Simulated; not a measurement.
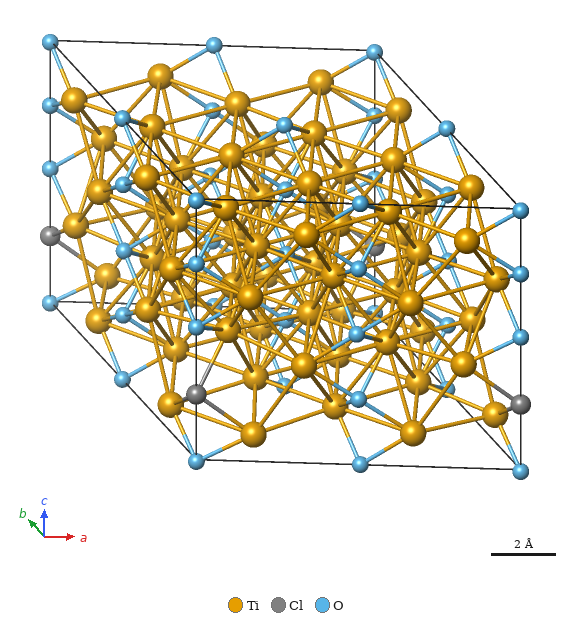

The input geometry (ball-and-stick view of the cell of the calculation, seen at an oblique angle). An atom can appear more than once, as a periodic image.

Run report: Ti48ClO15, single-point calculation (part 1 of 2)

System: Ti48ClO15 (defect cell, 64 atoms in the cell).
Method: DFT PBE, scalar-relativistic, plane waves, PAW, spin-polarised.

The structure derives from a Materials Project entry.

Output:
```
Warning: checkpoint.read: spin seed differs: saved bf946731af1d…, current ec00cef56297…; the loaded state replaces the seed-built initial guess (but the starting_ns of a DFT+U solve that opens without the state's occupation matrices), so the run may converge into the producing seed's basin, or, where the symmetry group that follows from this deck's starting moments and starting_ns does not hold the saved magnetisation, lose that magnetisation at its first build. Where atoms have moved since the state was saved, this difference can also decide whether moments are moved with them. A self-consistent run of this deck without the state starts from its starting moments and, under a DFT+U term, its starting_ns
scf.n_extra_bands = 23 over 337 filled bands (N_el = 673.0): the run solves 360 bands
Engine: dft, aarch64-unknown-linux-gnu
Pseudopotentials: kind: paw
Pseudopotential: Ti, paw, valence charge 12, recommended cutoff 420 eV (normal), Ti.paw
Pseudopotential: Cl, paw, valence charge 7, recommended cutoff 420 eV (normal), Cl.paw
Pseudopotential: O, paw, valence charge 6, recommended cutoff 420 eV (normal), O.paw
Functional definition: PBE
  parameter kappa = 0.804
  parameter beta = 0.06672455060314922
  exchange = pbe_x(kappa = kappa, mu = beta*pi^2/3)
  correlation = pbe_c(beta = beta)
Crystal: 64 atoms, lattice volume = 894.350 Å³
Basis set: ecut = 420 eV, 17385 PW (Γ), exchange–correlation on 144×144×144 points (8 copies of the dense FFT grid, shifted against one another)
Bands: 360, of which v1, the nominal top of the filled ones, is band 337 counted from 1 (336 counted from 0)
Symmetry: 1 space group operations
Space group: P1 (ITA 1), of the structure as read, at distance tolerance 9.6e-5 Å
k-points: 5 of 9 (time reversal used)
Non-local potential: Ti, projectors of the file, l = 0: 3, l = 1: 2, l = 2: 3, l = 3: 1
Non-local potential: Cl, projectors of the file, l = 0: 2, l = 1: 2, l = 2: 2
Non-local potential: O, projectors of the file, l = 0: 2, l = 1: 2, l = 2: 1
PAW form: soft (Blöchl's): semilocal exchange-correlation on the pseudo side does not see the compensation charge
PAW one-centre angular grid: Ti, 590 points (default); XC on 64 Gauss nodes
PAW one-centre angular grid: Cl, 110 points (default); XC on 64 Gauss nodes
PAW one-centre angular grid: O, 110 points (default); XC on 64 Gauss nodes
Initial density: read from a saved state, or passed on in memory by an earlier SCF of this step, an earlier step, the calling program or the single point that the run made first
Stability of the state it starts from, as read at its close in the collinear treatment: not read negative (Ritz values of 1 − χ₀K, real part plus size of imaginary part, from 1.3 to 1.5, by its mixing steps under no symmetry); its run was given moments
Initial wavefunctions: pseudopotential atomic-orbital guess
Functional: x = pbe(κ = 0.804, μ = 0.2195149727645171), c = pbe(β = 0.06672455060314922)
iter 1 solved again at ethr=8.38e-8 eV; its pass at ethr=3.10e-3 eV (dr2=5.64e-4 eV) is discarded
SCF iter   1: F=—  HF=-129614.681759 eV  |F-HF|=—  |Δ(HF+E_count)|=         —  Δρ=9.03e-7 (↑7.56e-7 ↓9.03e-7)  dr2=6.35e-8  dr2_m=2.01e-10  M=-0.000 μB ∫|m|=0.000 μB  β_m=0.30  ethr=8.38e-8  ⟨swp⟩=4.2  Hψ=24186  notcnv=0
eigensolver tolerance schedule: the retry pair's looser diagonalisation over-reported the residual by 8880.65 of it (diagonalisation noise at 0.32 of the residual, at the tolerance the schedule requests for it); recorded, not acted on — ethr = c·dr2/N_el stays at c = 1.0e-1
preconditioner: auto → Kerker (q_TF=auto, 2.602 Å⁻¹)  [metal: Δε(μ)=0.016 eV  Ē_g=4.085 eV  σ=0.050 eV  W_gap=0.18  n_scr=254 (ndim 8)  ℏωp=20.0 eV  f_vac=0.000  D(μ)=62.23/eV (n_scr^D=676)]
spin=Collinear: Kerker preconditioning applied to the charge; magnetization (m = ρ↑ − ρ↓) channel mixes plain (no charge-response kernel on spin).
SCF iter   2: F=—  HF=-129614.681599 eV  |F-HF|=—  |Δ(HF+E_count)|=   1.60e-4  Δρ=3.94e-7 (↑3.94e-7 ↓3.72e-7)  dr2=8.00e-9  dr2_m=1.62e-10  M=-0.000 μB ∫|m|=0.000 μB  β_m=0.29  ethr=9.43e-12  ⟨swp⟩=4.0  Hψ=11608  notcnv=0
SCF iter   3: F=-129614.681599 eV  HF=-129614.681599 eV  |F-HF|=3.33e-9  |Δ(HF+E_count)|=  5.09e-10  Δρ=2.86e-7 (↑2.58e-7 ↓2.86e-7)  dr2=4.77e-9  dr2_m=1.32e-10  M=-0.000 μB ∫|m|=0.000 μB  ethr=1.19e-12  ⟨swp⟩=1.0  Hψ=7938  notcnv=0
SCF 1 converged in 3 iterations: F = -129614.681599 eV  dr2 = 4.77e-9
  greatest PAW one-centre occupation: 0.999 electrons in one spin orbital (limit 2), on the Ti atom at site 33 (counted from 0), in its partial waves of l = 0
NSCF: frozen V_eff on 5 k-points
SCF converged after 3 iterations
Stability not told: the check came to no verdict; the value that it reports is 2.8e-1 (residual 9.7e-4): no lower mode is shown, and none is ruled out
Magnetization: -0.0001 μB (336.4999 up, 336.5001 down)
Absolute magnetization: 0.0002 μB (∫|ρ↑−ρ↓|, with the PAW one-centre terms)
Spin contamination: 0.0000 ħ² per cell (⟨S²⟩ above its minimum at these occupations)
Per-site moments (μB) at R_I (Å): [(-7.500610243754043e-7, 0.8570978318687086), (1.780788155024595e-6, 0.8447023174401288), (3.1923372505296977e-6, 0.8696531064874846), (-4.115657058125337e-6, 0.8550219351034483), (-2.9198129792312258e-6, 0.8580483830083752), (-1.75671357476294e-6, 0.8574518756042543), (-3.1354373123785093e-6, 0.858020407108928), (-1.6493885609394091e-6, 0.8577813634324327), (3.1163109107595778e-6, 0.8696513267571587), (-4.286865414357802e-6, 0.8550984121479083), (-1.0330957092764386e-6, 0.8570930376062791), (1.6909081213275215e-6, 0.8447227420059639), (-3.3018475703934365e-6, 0.8582424540160163), (-1.7743335849755706e-6, 0.857652080115081), (-3.1159759440577387e-6, 0.857938604087144), (-1.8571143071031255e-6, 0.8574450584475745), (-7.286912219660101e-7, 0.8570784153344019), (1.8076390923266373e-6, 0.8446506787171819), (-3.134700635728785e-6, 0.8580525056033841), (-1.6788072220670078e-6, 0.8577099803269561), (3.3626280189948868e-6, 0.8696306395478269), (-3.969604851041564e-6, 0.8550922190123905), (-2.902907671735669e-6, 0.8580921630685089), (-1.6350822849705838e-6, 0.8574474983085725), (-6.63011389955949e-7, 0.8570452334974679), (1.8406242594824994e-6, 0.844743195623283), (-2.9194560403365973e-6, 0.8578577461481665), (-1.7805414583550402e-6, 0.8575088129534907), (-2.9886593124575884e-6, 0.8581714487486569), (-1.7560362538684314e-6, 0.8576937404892915), (3.174331983553708e-6, 0.8695595554701226), (-4.095978467434859e-6, 0.8549753321488617), (2.9759967983827056e-6, 0.8696635127347223), (-4.443289065643288e-6, 0.8550733511060087), (-3.320494341724285e-6, 0.8580392320608073), (-1.8864572768212705e-6, 0.8577338849371229), (-3.0819264882049113e-6, 0.8580140324230145), (-1.915655592618594e-6, 0.8574357951849789), (-1.0929298548195711e-6, 0.8570586454301914), (1.6309932416515448e-6, 0.8448253785903508), (3.2656039728099292e-6, 0.8697596450671706), (-4.1629103176645495e-6, 0.8550411444712014), (-3.2023524283409962e-6, 0.8579770112782785), (-1.7821815592225414e-6, 0.8574915239023194), (-1.0074791181211805e-6, 0.8571278971658047), (1.7160921093632986e-6, 0.8446406249659418), (-3.128258945805574e-6, 0.8582952250979252), (-1.8063202156723503e-6, 0.8576378031387918), (4.414558249438436e-9, 0.9531962688900805), (3.2953433946615837e-7, 0.8549753321488617), (1.177717740449491e-7, 0.8579770112782785), (-1.0299871820394666e-7, 0.8447023174401288), (1.1841081068518356e-7, 0.8578577461481665), (-9.867242515750168e-8, 0.8446406249659418), (1.1779297063837812e-7, 0.857938604087144), (-9.976154776992038e-8, 0.844743195623283), (5.6125697016432706e-8, 0.85765664931461), (5.714275835170694e-8, 0.8576114135315177), (6.786343507251189e-8, 0.8570930376062791), (6.674241187907602e-8, 0.8570978318687086), (7.026624107731211e-8, 0.8571278971658047), (6.931047125018881e-8, 0.8570784153344019), (6.624925631153445e-8, 0.8570452334974679), (6.688211983398582e-8, 0.8570586454301914)]
Free energy (F): -129614.681599 eV
Harris-Foulkes:  -129614.681599 eV  (|F-HF|=3.33e-9)
Internal energy: -129614.603811 eV  (E = F + TS)
E sigma→0 (E₀):  -129614.642705 eV
Entropy (-TS):   -0.077788 eV (-1.215 meV/atom)
Fermi energy:    14.226299 eV
--- Per-component energies (eV) ---
  E_band       = -7141.799788
  E_kinetic    = 15922.950125
  E_local      = -44751.267373  (includes V_loc(G=0)·N_el)
  E_nonlocal   = 1120.830040
  E_hartree    = 18357.346479
  E_xc         = -5917.238339
  E_vxc        = -7423.936341  (∫ρ·V_xc dr)
  E_paw        = -53312.228889  (= ΣΔE_a)
  E_vpaw       = -8725.108765  (= ΣTr[D̂ρ^β])
  E_aug_tail   = 0.042023  (compensation charges beyond the density's cutoff)
  E_ewald      = -61035.037878
  E_smearing   = -0.077788  (= −TS)
  E_closure    = -0.000000  (closes the sum)
  Σ components = -129614.681599   (vs F -129614.681599, Δ=0.00e0)
--- Forces (eV/Å), atoms counted from 1 ---
  atom   1  Ti     0.00135057    -0.00306038     0.00112309
  atom   2  Ti     0.00030411    -0.00164228    -0.00299818
  atom   3  Ti     0.00001651     0.00363694    -0.00321888
  atom   4  Ti     0.00111812     0.00079560    -0.00155584
  atom   5  Ti    -0.00120314     0.00034978    -0.00025159
  atom   6  Ti    -0.00166243    -0.00141786     0.00059225
  atom   7  Ti     0.00067852    -0.00416682    -0.00052246
  atom   8  Ti     0.00040563    -0.00136592    -0.00021385
  atom   9  Ti     0.00134812    -0.00293077     0.00347474
  atom  10  Ti     0.00025253     0.00093006     0.00087284
  atom  11  Ti     0.00124356     0.00314581     0.00042287
  atom  12  Ti     0.00087462     0.00272043     0.00381585
  atom  13  Ti    -0.00080159     0.00103170     0.00019674
  atom  14  Ti    -0.00206783     0.00015194    -0.00030555
  atom  15  Ti    -0.00379986     0.00012522    -0.00011226
  atom  16  Ti    -0.00083143     0.00230714    -0.00063442
  atom  17  Ti    -0.00365066    -0.00111083     0.00114360
  atom  18  Ti    -0.00245802    -0.00015103    -0.00159899
  atom  19  Ti    -0.00098938     0.00316603    -0.00102688
  atom  20  Ti    -0.00284856    -0.00094292    -0.00026798
  atom  21  Ti     0.00455446     0.00028471    -0.00617106
  atom  22  Ti     0.00154006     0.00076204     0.00050038
  atom  23  Ti    -0.00063716    -0.00087952    -0.00079616
  atom  24  Ti     0.00023407     0.00008947     0.00048511
  atom  25  Ti    -0.00391294    -0.00364081     0.00043591
  atom  26  Ti     0.00060080    -0.00231890     0.00245484
  atom  27  Ti    -0.00133928    -0.00230783    -0.00105867
  atom  28  Ti    -0.00124078    -0.00203201    -0.00057441
  atom  29  Ti     0.00018872     0.00069522    -0.00057985
  atom  30  Ti    -0.00061607     0.00022224    -0.00003519
  atom  31  Ti     0.00111884     0.00132718     0.00421187
  atom  32  Ti    -0.00004673     0.00161637    -0.00288405
  atom  33  Ti    -0.00060807    -0.00179952    -0.00161020
  atom  34  Ti     0.00097930    -0.00150194     0.00011728
  atom  35  Ti     0.00110957     0.00222837     0.00104163
  atom  36  Ti     0.00052692     0.00018119     0.00052556
  atom  37  Ti     0.00235633     0.00070295     0.00088421
  atom  38  Ti     0.00022265     0.00045085    -0.00081483
  atom  39  Ti     0.00039255     0.00238025     0.00117349
  atom  40  Ti     0.00127531     0.00029211    -0.00331142
  atom  41  Ti    -0.00469827    -0.00103844     0.00152317
  atom  42  Ti     0.00121173    -0.00260687     0.00239742
  atom  43  Ti     0.00182221     0.00108220     0.00146783
  atom  44  Ti     0.00149660    -0.00190599     0.00005250
  atom  45  Ti     0.00359144    -0.00082224     0.00086591
  atom  46  Ti     0.00258070     0.00267123     0.00363165
  atom  47  Ti     0.00054732     0.00089616    -0.00044657
  atom  48  Ti     0.00040359     0.00205153    -0.00222979
  atom  49  Cl    -0.00213985    -0.00004908    -0.00118927
  atom  50  O     -0.00044842     0.00049283    -0.00007597
  atom  51  O      0.00000219     0.00017588     0.00044554
  atom  52  O      0.00025485     0.00051578    -0.00010867
  atom  53  O     -0.00078340     0.00115617     0.00149620
  atom  54  O      0.00055997    -0.00091548    -0.00047264
  atom  55  O      0.00096635     0.00162509    -0.00058078
  atom  56  O      0.00014049     0.00119206     0.00055328
  atom  57  O      0.00075843     0.00098627    -0.01792877
  atom  58  O     -0.00108218    -0.00208174     0.01828652
  atom  59  O     -0.00016107     0.00061105     0.00219470
  atom  60  O      0.00035898    -0.00033485    -0.00213485
  atom  61  O      0.00196101    -0.00098743     0.00201110
  atom  62  O      0.00002996    -0.00079848    -0.00255747
  atom  63  O     -0.00091803    -0.00059128     0.00171725
  atom  64  O     -0.00045004     0.00031855    -0.00184845
  max |Σ_I F_I| component: 3.28e-5 eV/Å
--- Band table (eV; the first three rows and the last of 10) ---
  k-point 0 ↑: bands = ["-42.9996", "-42.9641", "-42.9637", "-42.9626", "-42.9541", "-42.9532", "-42.9527", "-42.9378", "-42.9273", "-42.9250", ... 150 levels left out ..., "-19.0043", "-18.9972", "-18.9937", "-18.9935", "-18.9804", "-18.9803", "-18.9722", "-18.9697", "-18.9697", "-18.9660", "-18.9659", "-18.9548", "-18.9522", "-18.9416", "-18.9416", "-18.9340", "-18.9339", "-18.9248", "-18.9161", "-18.9159", "-18.9040", "-18.9037", "-18.8901", "-18.8900", "-18.8900", "-18.8899", "-18.8503", "-18.8453", "-18.8451",
      "-18.8368", "-18.8366", "-18.8292", "-7.0684", "-7.0309", "-7.0241", "-7.0239", "-6.7186", "-6.7154", "-6.7152", "-6.7046", "-6.7023", "-6.7020", "-6.6658", "-6.4629", "-6.3421", "-6.3419", "-6.3413", "-5.0515", "4.7230", "5.3196", "5.3990", "5.3992", "5.8149", "5.8149", "6.3380", "6.4611", "6.4613", "6.6795", "6.6977", "6.6979", "6.7283", "6.8492", "6.8493", "6.8874", "6.8886", "6.8886", "6.8994", "6.9006", "6.9008",
      "6.9082", "6.9098", "6.9098", "6.9117", "6.9477", "6.9479", "6.9560", "6.9561", "6.9781", "7.0116", "7.0782", "7.0784", "7.0871", "7.0874", "7.1350", "7.1354", "7.1796", "7.1800", "7.1966", "7.2399", "7.2548", "7.2550", "7.2633", "9.2130", "9.2134", "9.2428", "9.2961", "9.6618", "10.7815", "10.7847", "11.1304", "11.1305", "11.1744", "11.3095", "11.3146", "11.3148", "11.6576", "11.6579", "11.6614", "11.7020",
      "11.7473", "11.7476", "12.0700", "12.0700", "12.1413", "12.1414", "12.1564", "12.1839", "12.2594", "12.2595", "12.3488", "12.3529", "12.3619", "12.3623", "12.4048", "12.4212", "12.4303", "12.4305", "12.5129", "12.5131", "12.5678", "12.7200", "12.7201", "12.7360", "12.8403", "12.8405", "12.8460", "12.9399", "12.9536", "12.9876", "13.0582", "13.0590", "13.0626", "13.0629", "13.0703", "13.0759", "13.2353", "13.2354", "13.2401", "13.2404",
      "13.2648", "13.2651", "13.2810", "13.2811", "13.3088", "13.3519", "13.3533", "13.3782", "13.3789", "13.4005", "13.4008", "13.4144", "13.4221", "13.4222", "13.4252", "13.4610", "13.4612", "13.4826", "13.4833", "13.5421", "13.5616", "13.8935", "13.9243", "13.9248", "14.0303", "14.0312", "14.0314", "14.1529", "14.1530", "14.1862", "14.1955", "14.1961", "14.2205", "14.2207", "14.2888", "14.2895", "14.3038", "14.3674", "14.3748", "14.4873",
      "14.4879", "14.5219", "14.6110", "14.6251", "14.6257", "14.6280", "14.6409", "14.6412", "14.7232", "14.7783", "14.7789"]
```

The run behind this (64 atoms in its input, 3 SCF iterations) took 20 min (wall time) on 8 threads of Arm Neoverse V2, with a peak memory of 13 GiB. Command: `dft run input.yaml --threads 8 --pin off --max-ram 16384MiB --backend cpu --events-out ev --progress --plain --runs-dir out`. The host was shared, so the time is rough. The program was a development build.
